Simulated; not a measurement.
# MnBr3: a trial structure relaxed

Aim: relax a trial structure of MnBr3 and see where it ends.

Program: an electronic-structure code. Level of theory: DFT PBE, scalar-relativistic, plane waves, PAW. These are calculated values, not measurements.

1 further run of the same task is left out (it didn't finish).

## 1. Starting point

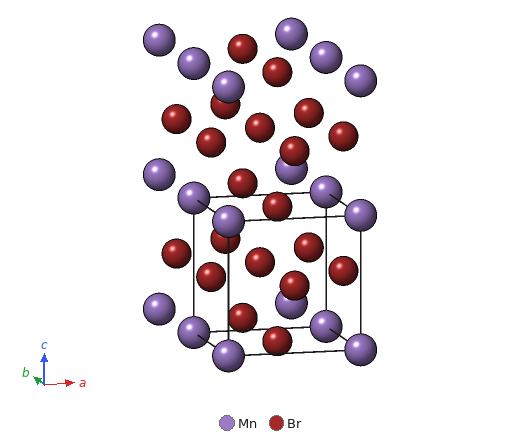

Start, viewed slightly off an axis; manganese light purple, bromine red. 1×2×2 cells are drawn. Atoms on the faces are drawn again on the opposite ones.

Structure file:

```
CELL_PARAMETERS angstrom
4.83728 0.00000 0.00000
0.00000 4.83728 0.00000
0.00000 0.00000 4.83728
ATOMIC_POSITIONS crystal
Mn 0.00000 0.00000 0.00000
Br 0.00000 0.50000 0.50000
Br 0.50000 0.50000 0.00000
Br 0.50000 0.00000 0.50000
```

Recipe of the guess: species swapped into a database cell of MnPt3 (Pm-3m, No. 221), with Br on the Pt sites. Lengths come from tabulated atomic sizes and are only a guess.

## 2. A first look at the guess

Input file input.yaml:

```yaml
crystal:
  lattice:
    - [4.8372764, 0.0, 0.0]
    - [0.0, 4.8372764, 0.0]
    - [0.0, 0.0, 4.8372764]
  atoms:
    - { symbol: Mn, position: [0.0, 0.0, 0.0], spin: 4.0 }
    - { symbol: Br, position: [0.0, 0.5, 0.5] }
    - { symbol: Br, position: [0.5, 0.5, 0.0] }
    - { symbol: Br, position: [0.5, 0.0, 0.5] }
basis:
  ecutwfc: 420
kpoints:
  mp_grid: { grid: [4, 4, 4] }
hamiltonian:
  xc: pbe
scf:
  occupations: { method: gaussian, width: 0.1 }
  lower_state_search: "off"
output:
  forces: true
  stress: true
  eigenvalues: true
  populations: true
magnetization:
  spin_polarized: true
```

Command:

```console
dft run input.yaml --threads 1 --pin off --max-ram 2048MiB --backend cpu --events-out ev --progress --plain --runs-dir out
```

The log of the run, shortened:

```text
[...]
SCF converged after 18 iterations
Magnetization: 4.0471 μB (20.0236 up, 15.9764 down)
Absolute magnetization: 5.7339 μB (∫|ρ↑−ρ↓|, with the PAW one-centre terms)
Spin contamination: 0.9718 ħ² per cell (⟨S²⟩ above its minimum at these occupations)
Per-site moments (μB) at R_I (Å): [(4.783478983002246, 1.4109442647768808), (-0.26985182766026206, 1.4109442647768808), (-0.26985182766026367, 1.4109442647768808), (-0.26985182766026244, 1.4109442647768808)]
Free energy (F): -12247.020345 eV
[...]
E sigma→0 (E₀):  -12247.005916 eV
Entropy (-TS):   -0.028857 eV (-7.214 meV/atom)
Fermi energy:    4.386924 eV
[...]
--- Forces (eV/Å), atoms counted from 1 ---
  atom   1  Mn    -0.00000000     0.00000000     0.00000000
  atom   2  Br     0.00000000     0.00000000     0.00000000
  atom   3  Br     0.00000000    -0.00000000     0.00000000
  atom   4  Br     0.00000000    -0.00000000    -0.00000000
[...]
--- Stress (GPa, compression-positive) ---
       -2.548234      -0.000000       0.000000
       -0.000000      -2.548234      -0.000000
        0.000000      -0.000000      -2.548234
  P = ⅓ Tr σ = -2.5482 GPa (-25.482 kbar)
--- Band table (eV; the first three rows and the last of 20) ---
  k-point 0 ↑: bands = ["-78.3921", "-47.1356", "-47.1356", "-47.1356", "-10.1919", "-8.8837", "-8.8837", "0.6912", "0.6912", "0.7192", "0.7192", "0.7192", "0.9689", "0.9689", "0.9689", "3.1567", "3.1567", "3.1567", "3.6967", "4.4695", "4.4695", "4.4695", "10.8681", "10.8681"]
[...]
--- Löwdin populations: 4 sites ---
  site symbol       q [e]    m [muB]
     0     Mn     13.8084     4.8581
     1     Br      7.3424    -0.2792
     2     Br      7.3424    -0.2792
     3     Br      7.3424    -0.2792
  spilling = 0.004571 (of n_electrons = 36.000000)
```

Run time: 5 s. Hardware: 1 thread of Intel Xeon Platinum 8488C (Sapphire Rapids), shared host; peak memory 0.42 GiB.

Per atom:

| atom | moment in the atom's sphere (μB) | Löwdin electrons |
| --- | --- | --- |
| Mn1 | 4.78 | 13.81 |
| Br2 | -0.27 | 7.34 |
| Br3 | -0.27 | 7.34 |
| Br4 | -0.27 | 7.34 |

The Löwdin counts miss 0.16 of the 36 electrons, which the atomic orbitals do not span, so they are no charges.

From the probe: pressure -2.5 GPa, largest force 0.00 eV/Å, gap on this mesh none (metal). The coarse relaxation is skipped.

## 3. Full relaxation

Input file input.yaml:

```yaml
crystal:
  lattice:
    - [4.8372764, 0.0, 0.0]
    - [0.0, 4.8372764, 0.0]
    - [0.0, 0.0, 4.8372764]
  atoms:
    - { symbol: Mn, position: [0.0, 0.0, 0.0], spin: 5.26 }
    - { symbol: Br, position: [0.0, 0.5, 0.5], spin: -0.3 }
    - { symbol: Br, position: [0.5, 0.5, 0.0], spin: -0.3 }
    - { symbol: Br, position: [0.5, 0.0, 0.5], spin: -0.3 }
basis:
  ecutwfc: 420
kpoints:
  mp_grid: { grid: [10, 10, 10] }
hamiltonian:
  xc: pbe
scf:
  occupations: { method: gaussian, width: 0.1 }
output:
  forces: true
  stress: true
  eigenvalues: true
  populations: true
  write_density: true
  write_potential: true
  elf: true
  volumetric_format: npy
magnetization:
  spin_polarized: true
relax:
  adjacent_minimum: "off"
  f_tol: 0.01
  max_steps: 80
  cell: { stress_tol: 0.05 }
```

Command:

```console
dft run input.yaml --threads 1 --pin off --max-ram 2048MiB --backend cpu --events-out ev --progress --plain --runs-dir out
```

The log of the run:

```text
Warning: where an SCF of this run starts from atoms to list the orders of its open shells, Mn (site 0, from 0) starts with 5.00 μB on its 3d shell, in the place of the 5.26 μB that the deck gives it: its open shells can hold no more by Hund's first rule. To start from spheres of the given moment, type scf.initial_density.shell_occupations: []
Warning: RAYON_NUM_THREADS=1 ignored (pool sized by the plan → 1); use --threads N
Engine: dft, x86_64-unknown-linux-gnu
Pseudopotentials: kind: paw
Pseudopotential: Mn, paw, valence charge 15, recommended cutoff 420 eV (normal), Mn.paw
Pseudopotential: Br, paw, valence charge 7, recommended cutoff 420 eV (normal), Br.paw
Functional definition: PBE
  parameter kappa = 0.804
  parameter beta = 0.06672455060314922
  exchange = pbe_x(kappa = kappa, mu = beta*pi^2/3)
  correlation = pbe_c(beta = beta)
Crystal: 4 atoms, lattice volume = 113.189 Å³
Basis set: ecut = 420 eV, 2205 PW (Γ), exchange–correlation on 72×72×72 points (8 copies of the dense FFT grid, shifted against one another)
Bands: 26, of which v1, the nominal top of the filled ones, is band 18 counted from 1 (17 counted from 0)
Symmetry: 48 space group operations
Space group: Pm-3m (ITA 221), of the structure as read, at distance tolerance 4.8e-5 Å
Magnetic group: BNS 221.92 (UNI 1594), of the structure as read, at distance tolerance 4.8e-5 Å
k-points: 56 of 1000
Non-local potential: Mn, projectors of the file, l = 0: 3, l = 1: 2, l = 2: 3, l = 3: 1
Non-local potential: Br, projectors of the file, l = 0: 2, l = 1: 2, l = 2: 2
PAW form: soft (Blöchl's): semilocal exchange-correlation on the pseudo side does not see the compensation charge
PAW one-centre angular grid: Mn, 590 points (default); XC on 64 Gauss nodes
PAW one-centre angular grid: Br, 110 points (default); XC on 64 Gauss nodes
Initial density: superposition of atomic densities (chi_scale 0.1, normalization cell, long waves kept (reshape's long-wave potential 0.02 eV rms))
Starting moments: Σ|m| = 6.16 μB on 4 of 4 sites
Initial wavefunctions: pseudopotential atomic-orbital guess
Functional: x = pbe(κ = 0.804, μ = 0.2195149727645171), c = pbe(β = 0.06672455060314922)
SCF iter   1: F=—  HF=-12247.351535 eV  |F-HF|=—  |Δ(HF+E_count)|=         —  Δρ=3.66e-2 (↑3.37e-2 ↓3.66e-2)  dr2=5.31e0  dr2_m=5.05e-2  M=3.938 μB ∫|m|=5.356 μB  β_m=0.30  ethr=3.10e-3  ⟨swp⟩=6.5  Hψ=13075  notcnv=0
Mixer restart at iter 1: flushing history
preconditioner: auto → Kerker (q_TF=auto, 2.254 Å⁻¹)  [metal: Δε(μ)=0.016 eV  Ē_g=8.416 eV  σ=0.100 eV  W_gap=0.09  n_scr=26 (ndim 8)  ℏωp=18.5 eV  f_vac=0.000  D(μ)=8.14/eV (n_scr^D=80)]
spin=Collinear: Kerker preconditioning applied to the charge; magnetization (m = ρ↑ − ρ↓) channel mixes plain (no charge-response kernel on spin).
SCF iter   2: F=—  HF=-12246.953831 eV  |F-HF|=—  |Δ(HF+E_count)|=   3.98e-1  Δρ=1.30e-2 (↑1.30e-2 ↓1.27e-2)  dr2=7.51e-1  dr2_m=1.61e-2  M=4.117 μB ∫|m|=5.533 μB  β_m=0.37  ethr=3.10e-3  ⟨swp⟩=3.0  Hψ=6985  notcnv=0  defer=78
SCF iter   3: F=—  HF=-12246.929618 eV  |F-HF|=—  |Δ(HF+E_count)|=   2.42e-2  Δρ=5.43e-3 (↑5.43e-3 ↓5.23e-3)  dr2=8.28e-2  dr2_m=3.99e-3  M=4.112 μB ∫|m|=5.588 μB  β_m=0.59  ethr=2.09e-3  ⟨swp⟩=2.2  Hψ=4942  notcnv=0  defer=132
SCF iter   4: F=—  HF=-12247.010115 eV  |F-HF|=—  |Δ(HF+E_count)|=         —  Δρ=4.30e-3 (↑1.74e-3 ↓4.30e-3)  dr2=5.23e-2  dr2_m=3.23e-3  M=4.025 μB ∫|m|=5.768 μB  β_m=0.59  ethr=2.30e-4  ⟨swp⟩=2.0  Hψ=5402  notcnv=0  defer=134
Mixer restart at iter 4: flushing history
SCF iter   5: F=—  HF=-12247.020808 eV  |F-HF|=—  |Δ(HF+E_count)|=   1.07e-2  Δρ=1.97e-3 (↑1.41e-3 ↓1.97e-3)  dr2=1.73e-2  dr2_m=1.88e-3  M=4.018 μB ∫|m|=5.788 μB  β_m=0.77  ethr=1.45e-4  ⟨swp⟩=2.0  Hψ=4624  notcnv=0  defer=135
SCF iter   6: F=—  HF=-12247.019731 eV  |F-HF|=—  |Δ(HF+E_count)|=   1.08e-3  Δρ=1.11e-3 (↑1.11e-3 ↓9.32e-4)  dr2=7.92e-3  dr2_m=1.06e-4  M=4.012 μB ∫|m|=5.816 μB  β_m=0.73  ethr=4.82e-5  ⟨swp⟩=2.4  Hψ=5370  notcnv=0  defer=135
SCF iter   7: F=—  HF=-12247.017442 eV  |F-HF|=—  |Δ(HF+E_count)|=   2.29e-3  Δρ=8.81e-4 (↑2.56e-4 ↓8.81e-4)  dr2=8.89e-4  dr2_m=1.60e-4  M=4.011 μB ∫|m|=5.810 μB  β_m=0.87  ethr=2.20e-5  ⟨swp⟩=2.5  Hψ=4658  notcnv=0  defer=138
SCF iter   8: F=—  HF=-12247.018836 eV  |F-HF|=—  |Δ(HF+E_count)|=   1.39e-3  Δρ=1.56e-4 (↑1.56e-4 ↓1.08e-4)  dr2=1.43e-4  dr2_m=4.38e-6  M=4.012 μB ∫|m|=5.803 μB  β_m=0.93  ethr=2.47e-6  ⟨swp⟩=2.2  Hψ=5110  notcnv=0  defer=136
SCF iter   9: F=—  HF=-12247.018867 eV  |F-HF|=—  |Δ(HF+E_count)|=   3.11e-5  Δρ=5.12e-5 (↑5.12e-5 ↓3.07e-5)  dr2=1.22e-5  dr2_m=4.82e-7  M=4.012 μB ∫|m|=5.803 μB  β_m=0.97  ethr=3.96e-7  ⟨swp⟩=1.8  Hψ=3370  notcnv=0  defer=136
SCF iter  10: F=—  HF=-12247.018876 eV  |F-HF|=—  |Δ(HF+E_count)|=   9.16e-6  Δρ=7.36e-6 (↑7.36e-6 ↓5.92e-6)  dr2=4.03e-7  dr2_m=8.23e-9  M=4.012 μB ∫|m|=5.802 μB  β_m=0.98  ethr=3.38e-8  ⟨swp⟩=2.3  Hψ=4105  notcnv=0  defer=136
SCF iter  11: F=—  HF=-12247.018876 eV  |F-HF|=—  |Δ(HF+E_count)|=   2.25e-7  Δρ=2.35e-6 (↑2.35e-6 ↓2.35e-6)  dr2=3.96e-8  dr2_m=5.16e-10  M=4.012 μB ∫|m|=5.803 μB  β_m=0.99  ethr=1.12e-9  ⟨swp⟩=2.0  Hψ=4327  notcnv=0  defer=136
SCF iter  12: F=-12247.018876 eV  HF=-12247.018876 eV  |F-HF|=1.44e-9  |Δ(HF+E_count)|=   1.06e-8  Δρ=4.31e-7 (↑4.31e-7 ↓4.28e-7)  dr2=9.40e-10  dr2_m=2.77e-11  M=4.012 μB ∫|m|=5.803 μB  ethr=1.10e-10  ⟨swp⟩=11.5  Hψ=19491  notcnv=0
SCF 1 converged in 12 iterations: F = -12247.018876 eV  dr2 = 9.40e-10
relax step   1: F+E_penalty+E_count = -12247.01887636 eV  Δ(F+E_penalty+E_count) = +0.000e0 eV  max|allowed force component| = 8.760e-30 eV/Å  Δτ_max = 0.0000 Å  P = -2.490 GPa  Ω = 113.189 Å³  (12 SCF iters, dr2 threshold 1.00e-7 eV, accepted)
[... 21 lines left out ...]
relax step   2: F+E_penalty+E_count = -12247.09692269 eV  Δ(F+E_penalty+E_count) = -7.805e-2 eV  max|allowed force component| = 2.120e-29 eV/Å  Δτ_max = 0.0000 Å  P = -0.839 GPa  Ω = 106.011 Å³  energy of the carried Pulay correction = +1.041e-3 eV  (10 SCF iters, dr2 threshold 4.00e-7 eV, accepted)
[... 12 lines left out ...]
relax step   3: F+E_penalty+E_count = -12247.10466834 eV  Δ(F+E_penalty+E_count) = -7.746e-3 eV  max|allowed force component| = 7.494e-30 eV/Å  Δτ_max = 0.0000 Å  P = +0.166 GPa  Ω = 102.703 Å³  energy of the carried Pulay correction = +1.545e-3 eV  (7 SCF iters, dr2 threshold 4.00e-7 eV, accepted)
[... 10 lines left out ...]
relax step   4: F+E_penalty+E_count = -12247.10485452 eV  Δ(F+E_penalty+E_count) = -1.862e-4 eV  max|allowed force component| = 3.501e-30 eV/Å  Δτ_max = 0.0000 Å  P = +0.002 GPa  Ω = 103.206 Å³  energy of the carried Pulay correction = +1.467e-3 eV  (6 SCF iters, dr2 threshold 6.91e-8 eV, accepted)
[... 13 lines left out ...]
relax step   5: F+E_penalty+E_count = -12247.10319561 eV  Δ(F+E_penalty+E_count) = +1.659e-3 eV  max|allowed force component| = 5.095e-30 eV/Å  Δτ_max = 0.0000 Å  P = +0.007 GPa  Ω = 103.206 Å³  stress off target by 7.05e-3 GPa  SCF on the basis re-selected at this cell (its energy is not comparable with the rows above)  (8 SCF iters)
basis re-selected at this cell: Δ(F+E_penalty+E_count) = +1.659e-3 eV, ΔP = +0.005 GPa vs the last step (what re-selecting the basis moved, of the pressure what is left beyond the Pulay correction that the steps carried, after the strain that the cell walked since its last selection, with what the two solves' SCF thresholds leave and, on support functions, any second-order correction that the steps lacked; it is no measure of the basis error at this ecutwfc). The dense FFT grid was sized anew with the basis: this SCF ran on 32×32×32 points, the steps before it on 36×36×36, so part of this shift can come from that change (see relax.cell in the input reference). This SCF's stress stands 7.05e-3 GPa from its target on what of the cell is left free (relax.cell.stress_tol is 5.00e-2 GPa) and its largest allowed force component is 5.09e-30 eV/Å (relax.f_tol is 1.00e-2 eV/Å): within both
SCF converged after 8 iterations
Magnetization: 4.0800 μB (20.0400 up, 15.9600 down)
Absolute magnetization: 5.6374 μB (∫|ρ↑−ρ↓|, with the PAW one-centre terms)
Spin contamination: 0.9371 ħ² per cell (⟨S²⟩ above its minimum at these occupations)
Per-site moments (μB) at R_I (Å): [(4.738733425487655, 1.3681812439662564), (-0.24735638401424026, 1.3681812439662564), (-0.2473563840142397, 1.3681812439662564), (-0.24735638401424073, 1.3681812439662564)]
Free energy (F): -12247.103196 eV
Harris-Foulkes:  -12247.103196 eV  (|F-HF|=1.82e-12)
Internal energy: -12247.081357 eV  (E = F + TS)
E sigma→0 (E₀):  -12247.092276 eV
Entropy (-TS):   -0.021839 eV (-5.460 meV/atom)
Fermi energy:    5.453024 eV
--- Per-component energies (eV) ---
  E_band       = -397.288188
  E_kinetic    = 693.900198
  E_local      = -3261.838018  (includes V_loc(G=0)·N_el)
  E_nonlocal   = 467.108475
  E_hartree    = 1249.240576
  E_xc         = -898.620540
  E_vxc        = -445.007185  (∫ρ·V_xc dr)
  E_paw        = -8050.624556  (= ΣΔE_a)
  E_vpaw       = -349.932784  (= ΣTr[D̂ρ^β])
  E_aug_tail   = -0.000010  (compensation charges beyond the density's cutoff)
  E_ewald      = -2446.247481
  E_smearing   = -0.021839  (= −TS)
  E_closure    = -0.000000  (closes the sum)
  Σ components = -12247.103196   (vs F -12247.103196, Δ=0.00e0)
--- Forces (eV/Å), atoms counted from 1 ---
  atom   1  Mn     0.00000000    -0.00000000    -0.00000000
  atom   2  Br    -0.00000000    -0.00000000    -0.00000000
  atom   3  Br    -0.00000000    -0.00000000    -0.00000000
  atom   4  Br     0.00000000    -0.00000000    -0.00000000
  max |Σ_I F_I| component: 4.54e-30 eV/Å
--- Stress (GPa, compression-positive) ---
        0.007054       0.000000      -0.000000
        0.000000       0.007054      -0.000000
       -0.000000      -0.000000       0.007054
  P = ⅓ Tr σ = 0.0071 GPa (0.071 kbar)
--- Band table (eV; the first three rows and the last of 112) ---
  k-point 0 ↑: bands = ["-77.1284", "-45.8731", "-45.8731", "-45.8731", "-9.5892", "-7.9405", "-7.9405", "1.5637", "1.5637", "1.5637", "1.9138", "1.9138", "1.9436", "1.9436", "1.9436", "4.0934", "4.0934", "4.0934", "4.8514", "5.5675", "5.5675", "5.5675", "11.9278", "11.9278", "12.3897", "13.0559"]
  k-point 1 ↑: bands = ["-77.1284", "-45.8731", "-45.8731", "-45.8731", "-9.5579", "-7.9835", "-7.9372", "1.5454", "1.5454", "1.5622", "1.8825", "1.9210", "1.9441", "1.9998", "1.9998", "4.0735", "4.0735", "4.0809", "4.7614", "5.5121", "5.5121", "5.6898", "11.6683", "12.1177", "12.5740", "12.6081"]
  k-point 2 ↑: bands = ["-77.1284", "-45.8731", "-45.8731", "-45.8731", "-9.4669", "-8.1048", "-7.9284", "1.5057", "1.5057", "1.5706", "1.8011", "1.9388", "1.9455", "2.1555", "2.1555", "3.9838", "3.9838", "4.0512", "4.4965", "5.3973", "5.3973", "6.0769", "11.0368", "12.0956", "12.0956", "12.6573"]
  k-point 55 ↓: bands = ["-72.1803", "-41.0121", "-41.0121", "-41.0121", "-8.6872", "-8.6872", "-8.6872", "0.5001", "1.0872", "1.0872", "1.0872", "5.3882", "5.3882", "5.3882", "5.4723", "5.4723", "6.1880", "6.2821", "6.2821", "6.2821", "6.3802", "6.3802", "14.0850", "14.0850", "14.0850", "14.1386"]
--- Relaxed structure (4 steps of the walk, 4 accepted, 1 SCFs on fresh bases) ---
  F+E_penalty+E_count = -12247.10319561 eV   max|allowed force component| = 5.095e-30 eV/Å   (the final SCF, on the basis selected at the relaxed cell)
  cell:  # Å, volume = 103.2058 Å³
    - [4.6906678084886595, -2.5418262911860705e-33, 7.543225615516673e-34]
    - [1.5668242568400324e-33, 4.6906678084886595, 1.2839532962581572e-34]
    - [1.7814851985581928e-33, 1.2839532962581572e-34, 4.6906678084886595]
  atoms:
    - { symbol: Mn, position: [-2.426186686089777e-35, 1.202725023872184e-35, -2.6957629845517404e-36] }
    - { symbol: Br, position: [4.769426818684134e-36, 0.5, 0.5] }
    - { symbol: Br, position: [0.5, 0.5, 1.4515646839754775e-36] }
    - { symbol: Br, position: [0.5, -2.9031293679550122e-36, 0.5] }
--- Löwdin populations: 4 sites ---
  site symbol       q [e]    m [muB]
     0     Mn     13.8314     4.8245
     1     Br      7.3296    -0.2569
     2     Br      7.3296    -0.2569
     3     Br      7.3296    -0.2569
  spilling = 0.004997 (of n_electrons = 36.000000)
```

Wall time 83 s (1 thread of Intel Xeon Platinum 8488C (Sapphire Rapids), shared host); peak memory 0.61 GiB.

Step by step:

```csv
step,E - E(step 1) (eV/cell),largest force component (eV/Å),pressure (GPa),volume (Å³)
1,0.0000,0.0000,-2.49,113.19
2,-0.0780,0.0000,-0.84,106.01
3,-0.0858,0.0000,0.17,102.70
4,-0.0860,0.0000,0.00,103.21
5,-0.0843,0.0000,0.01,103.21
```

Step 1 is the start. Step 5 repeats the geometry before it on a plane-wave basis chosen anew for that cell, so its energy need not be comparable with the rows above.

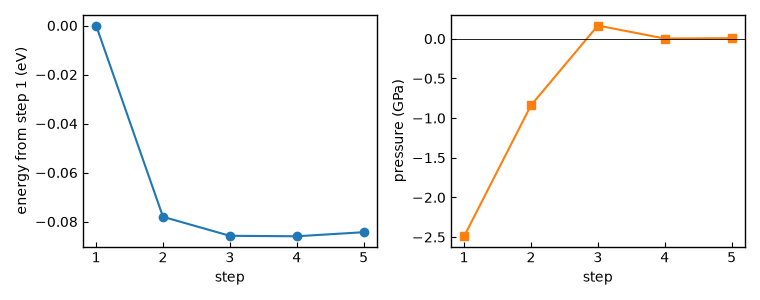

Energy and pressure along the relaxation.

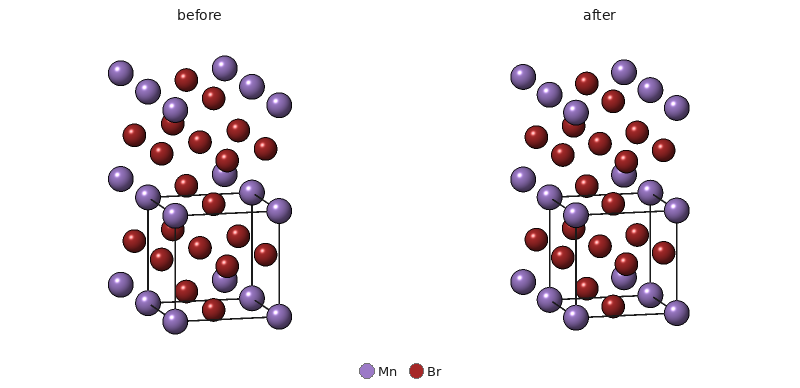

Before and after, at one scale.

|  | before | after | change |
| --- | --- | --- | --- |
| a (Å) | 4.837 | 4.691 | -3.0 % |
| b (Å) | 4.837 | 4.691 | -3.0 % |
| c (Å) | 4.837 | 4.691 | -3.0 % |
| volume (Å³/atom) | 28.30 | 25.80 | -8.8 % |
| shortest distance (Å) | 3.420 | 3.317 | -3.0 % |
| space group (0.01 Å) | Pm-3m | Pm-3m | same |

Forces and stress were held to the start's 48 operations: a distortion of lower symmetry was not tested.

Site by site:

| atom | moment in the atom's sphere (μB) | Löwdin electrons |
| --- | --- | --- |
| Mn1 | 4.74 | 13.83 |
| Br2 | -0.25 | 7.33 |
| Br3 | -0.25 | 7.33 |
| Br4 | -0.25 | 7.33 |

The Löwdin counts miss 0.18 of the 36 electrons, which the atomic orbitals do not span, so they are no charges.

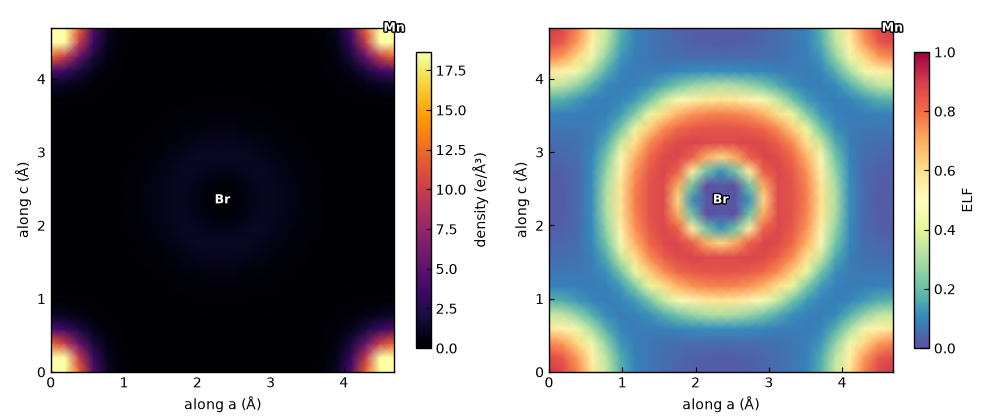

Density (left) and ELF (right) in a lattice plane of the grid's cell (edges 4.69 and 4.69 Å, at 0.000 of the third edge), which holds Mn and Br. Only atoms in the plane are labelled; the density scale stops at 18.66 e/Å³. Both are smooth fields of the valence electrons: close to the nuclei they are not physical.

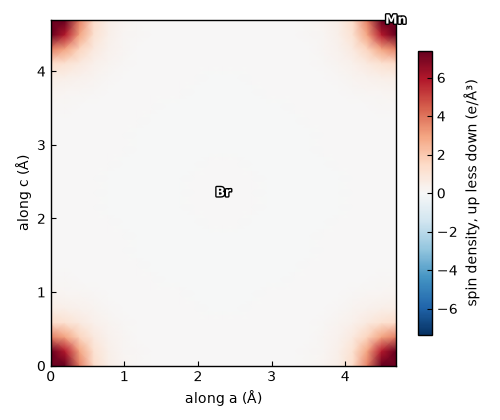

Spin density in a lattice plane of the grid's cell (edges 4.69 and 4.69 Å, at 0.000 of the third edge), which holds Mn and Br.

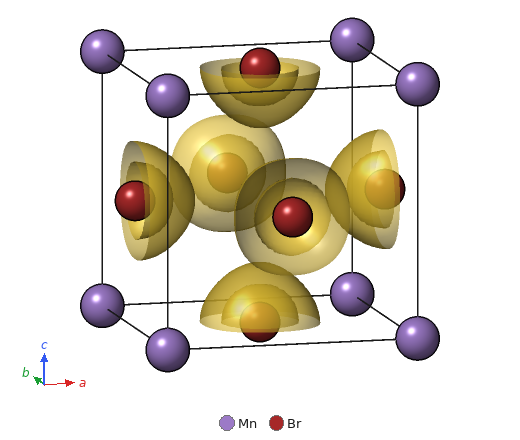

Surface of ELF = 0.82, drawn in one cell.

Maxima of ELF outside the ion cores: 0.88 in the shell around Br, 0.9 Å from Br.

(Continued in part 2 of 2.)
